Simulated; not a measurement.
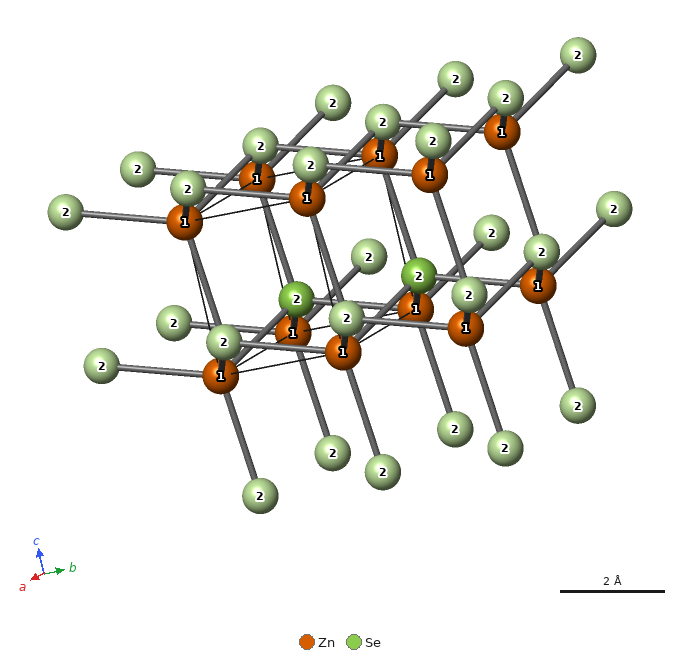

Fig. 1: The structure (ball-and-stick view of the reduced cell, repeated 1 × 2 × 1, seen slightly off an axis; neighbours outside the cell are drawn fainter; atoms are numbered from 1 in the order of the input). An atom can appear more than once, as a periodic image.

## Single-point calculation of ZnSe

The run: single-point calculation of ZnSe (R3m, 2 atoms in the cell). Method and program: DFT r2SCAN, scalar-relativistic, plane waves, PAW, no spin polarisation.

The structure derives from an entry of the Crystallography Open Database. It belongs to a series of runs on one base structure; here: band edges of the strained film's bulk. Figures and captions count atoms from 1; the log counts them from 0 in places.

**Input**
```yaml
crystal:
  lattice:
    - [4.0148756521, 9.0e-10, 0.0001099634]
    - [-2.0074378253, 3.4769843082, -0.0001099634]
    - [2.0075271936, -1.1590463656, 3.2664532846]
  atoms:
    - { symbol: Zn, position: [0.0001996001, -0.0001996001, -0.0006015242] }
    - { symbol: Se, position: [0.7498003999, 0.2501996001, 0.7506015242] }
basis:
  ecutwfc: 500
kpoints:
  mp_grid: { grid: [9, 9, 8] }
  band_path: { path: [VBM, CBM], npoints: 2 }
hamiltonian:
  xc: r2scan
scf:
  occupations: { method: gaussian, width: 0.02 }
output:
  forces: true
  stress: true
  eigenvalues: true
```

Run as:
```bash
dft run input.yaml --threads 2 --pin off --max-ram 5120MiB --backend cpu --events-out ev --progress --plain --runs-dir out
```

**Output**
```
Engine: dft, x86_64-unknown-linux-gnu
Pseudopotentials: kind: paw
Pseudopotential: Zn, paw, valence charge 12, recommended cutoff 500 eV (meta_gga), Zn.paw
Pseudopotential: Se, paw, valence charge 16, recommended cutoff 500 eV (meta_gga), Se.paw
Functional definition: r2SCAN
  parameter k0 = 0.174
  parameter k1 = 0.065
  parameter a1 = 4.9479
  exchange = r2scan_x(k0 = k0, k1 = k1, a1 = a1)
  correlation = r2scan_c
Crystal: 2 atoms, lattice volume = 45.598 Å³
Basis set: ecut = 500 eV, 1175 PW (Γ), exchange–correlation on 120×120×120 points (64 copies of the dense FFT grid, shifted against one another)
Bands: 18, of which v1, the nominal top of the filled ones, is band 14 counted from 1 (13 counted from 0)
Symmetry: 2 space group operations
Space group: Cm (ITA 8), of the structure as read, at distance tolerance 3.6e-5 Å
k-points: 185 of 648 (time reversal used)
Non-local potential: Zn, projectors of the file, l = 0: 2, l = 1: 2, l = 2: 3, l = 3: 1
Non-local potential: Se, projectors of the file, l = 0: 2, l = 1: 2, l = 2: 3, l = 3: 1
PAW form: soft (Blöchl's): semilocal exchange-correlation on the pseudo side does not see the compensation charge
PAW frozen core: Zn, regenerated for the run's functional (the file was generated under x = pbe(κ = 0.804, μ = 0.2195149727645171), c = pbe(β = 0.06672455060314922))
PAW frozen core: Se, regenerated for the run's functional (the file was generated under x = pbe(κ = 0.804, μ = 0.2195149727645171), c = pbe(β = 0.06672455060314922))
PAW one-centre angular grid: Zn, 590 points (default); XC on 261 of its mesh's 2673 points in the sphere
PAW one-centre angular grid: Se, 590 points (default); XC on 160 Gauss nodes
Initial density: superposition of atomic densities (neutral atoms: chi_scale 0, normalization atom), corrected by the library's trained network
Initial wavefunctions: pseudopotential atomic-orbital guess
Functional: x = r2scan, c = r2scan; τ floored in thin density (d = 2e-4 eV/Å³)
SCF iter   1: F=—  HF=-8805.502330 eV  |F-HF|=—  |Δ(HF+E_count)|=         —  Δρ=1.40e-2  dr2=4.15e-2  dr2_τ=5.58e-3  ethr=1.77e-3  ⟨swp⟩=6.0  Hψ=18304  notcnv=0
preconditioner: auto → none  [insulator: Δε(μ)=1.835 eV  Ē_g=12.722 eV  σ=0.020 eV  W_gap=1.00  n_scr=14 (ndim 8)  ℏωp=23.3 eV  f_vac=0.117  D(μ)=0.00/eV (n_scr^D=0)  ε∞_Penn≈4.4]
SCF iter   2: F=—  HF=-8805.502056 eV  |F-HF|=—  |Δ(HF+E_count)|=   2.74e-4  Δρ=3.20e-3  dr2=5.40e-3  dr2_τ=1.92e-4  ethr=1.48e-4  ⟨swp⟩=2.2  Hψ=7076  notcnv=0
SCF iter   3: F=—  HF=-8805.498520 eV  |F-HF|=—  |Δ(HF+E_count)|=   3.54e-3  Δρ=2.69e-3  dr2=1.38e-3  dr2_τ=1.16e-5  ethr=1.93e-5  ⟨swp⟩=2.0  Hψ=5550  notcnv=0
SCF iter   4: F=—  HF=-8805.498702 eV  |F-HF|=—  |Δ(HF+E_count)|=   1.82e-4  Δρ=5.38e-4  dr2=7.89e-5  dr2_τ=3.88e-6  ethr=4.92e-6  ⟨swp⟩=2.9  Hψ=6803  notcnv=0
SCF iter   5: F=—  HF=-8805.498692 eV  |F-HF|=—  |Δ(HF+E_count)|=   1.02e-5  Δρ=4.11e-5  dr2=5.09e-7  dr2_τ=1.77e-8  ethr=2.82e-7  ⟨swp⟩=2.0  Hψ=5920  notcnv=0
SCF iter   6: F=—  HF=-8805.498692 eV  |F-HF|=—  |Δ(HF+E_count)|=   2.21e-9  Δρ=3.47e-5  dr2=4.51e-7  dr2_τ=5.53e-9  ethr=3.57e-10  ⟨swp⟩=6.2  Hψ=17162  notcnv=0
SCF iter   7: F=-8805.498692 eV  HF=-8805.498692 eV  |F-HF|=7.98e-9  |Δ(HF+E_count)|=   3.97e-8  Δρ=1.11e-5  dr2=4.19e-8  dr2_τ=1.32e-10  ethr=3.57e-10  ⟨swp⟩=3.0  Hψ=12444  notcnv=0
SCF 1 converged in 7 iterations: F = -8805.498692 eV  dr2 = 4.19e-8
  greatest PAW one-centre occupation: 1.000 electrons in one spin orbital (limit 2), on the Se atom at site 1 (counted from 0), in its partial waves of l = 2
```

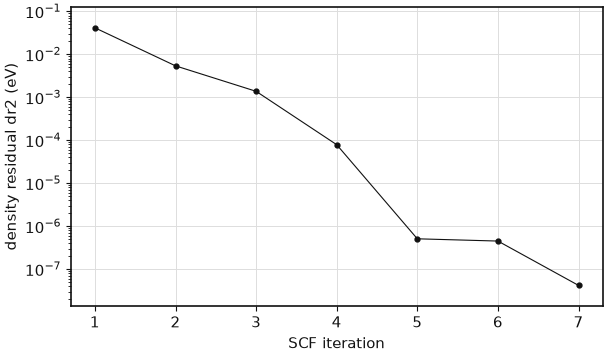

Fig. 2: Convergence of the self-consistent field: density residual dr2 against the SCF iteration. The residual falls at every step.

```
NSCF: frozen V_eff on 68 k-points
NSCF: frozen V_eff on 68 k-points
NSCF: frozen V_eff on 68 k-points
NSCF: frozen V_eff on 46 k-points
NSCF: frozen V_eff on 5 k-points
NSCF: frozen V_eff on 5 k-points
NSCF: frozen V_eff on 5 k-points
NSCF: frozen V_eff on 5 k-points
NSCF: frozen V_eff on 5 k-points
NSCF: frozen V_eff on 5 k-points
NSCF: frozen V_eff on 3 k-points
SCF converged after 7 iterations
Free energy (F): -8805.498692 eV
Harris-Foulkes:  -8805.498692 eV  (|F-HF|=7.98e-9)
Internal energy: -8805.498692 eV  (E = F + TS)
E sigma→0 (E₀):  -8805.498692 eV
Fermi energy:    7.374650 eV
--- Per-component energies (eV) ---
  E_band       = -400.307167
  E_kinetic    = 249.481560
  E_local      = -4400.648515  (includes V_loc(G=0)·N_el)
  E_nonlocal   = 22.971359
  E_hartree    = 2041.608038
  E_xc         = -222.181596
  E_vxc        = -159.216423  (∫ρ·V_xc dr)
  E_paw        = -3775.514028  (= ΣΔE_a)
  E_vpaw       = -204.176077  (= ΣTr[D̂ρ^β])
  E_aug_tail   = -0.000236  (compensation charges beyond the density's cutoff)
  E_vtau       = 8.074639  (kinetic-family band-sum trace: ∫τ·v_τ [+ j·A + Jᵃ·Aᵃ] dr)
  E_ewald      = -2719.267885
  E_core_change = -1.947389  (= ΣΔE_core)
  E_smearing   = -0.000000  (= −TS)
  E_closure    = -0.000000  (closes the sum)
  Σ components = -8805.498692   (vs F -8805.498692, Δ=0.00e0)
--- Forces (eV/Å), atoms counted from 1 ---
  atom   1  Zn     0.00000838    -0.00000484    -0.00026478
  atom   2  Se    -0.00000887     0.00000512     0.00026451
  max |Σ_I F_I| component: 4.84e-7 eV/Å
--- Stress (GPa, compression-positive) ---
       -0.296328       0.000490      -0.000128
        0.000490      -0.295763       0.000074
       -0.000128       0.000074       0.002964
  P = ⅓ Tr σ = -0.1964 GPa (-1.964 kbar)
--- Band table (eV; the first three rows and the last of 185) ---
  k-point 0: bands = ["-41.1298", "-41.1297", "-41.1291", "-41.1235", "-41.1235", "-7.2588", "-0.2451", "-0.2450", "-0.2436", "0.1549", "0.1549", "6.4332", "6.4332", "6.4541", "8.2952", "12.7469", "12.7473", "12.7915"]
  k-point 1: bands = ["-41.1297", "-41.1297", "-41.1291", "-41.1235", "-41.1235", "-7.1541", "-0.2345", "-0.2284", "-0.2284", "0.1536", "0.1536", "5.2045", "6.2791", "6.2792", "9.2103", "12.7094", "13.0090", "13.0093"]
  k-point 2: bands = ["-41.1297", "-41.1297", "-41.1290", "-41.1235", "-41.1235", "-6.8822", "-0.1913", "-0.1913", "-0.1722", "0.1552", "0.1552", "3.4254", "5.9477", "5.9478", "9.6871", "13.3870", "13.3872", "13.5356"]
  k-point 184: bands = ["-41.1298", "-41.1294", "-41.1288", "-41.1236", "-41.1233", "-6.1677", "-0.1688", "0.0091", "0.0293", "0.1961", "0.3719", "1.6766", "3.8442", "4.3085", "10.0537", "10.9318", "17.0800", "17.6568"]
```

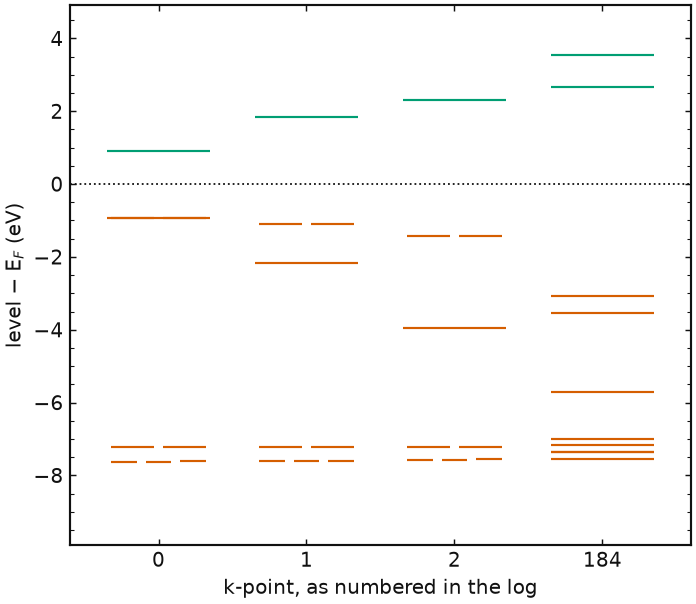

Fig. 3: Kohn–Sham levels near the Fermi level (dotted) at the few k-points that the log prints; levels within 0.02 eV of each other stand side by side. Among these points the highest filled and lowest empty levels are 1.84 eV apart, which is the gap on the mesh.

**Results in brief**

```tsv
quantity	value
outcome	converged
space group (tolerance 0.01 Å)	R3m (160)
electrons treated	28
free energy	−8805.4987 eV
Fermi energy	7.375 eV
gap on the k-point mesh	1.84 eV
gap on the band path	1.84 eV
pressure	−0.20 GPa
largest force (length of the vector)	under 0.001 eV/Å
hardware	2 threads of AMD EPYC (Zen 5), 32 GiB of memory available, shared host
wall time	7.2 s (CPU time 14 s)
peak memory	0.68 GiB
```
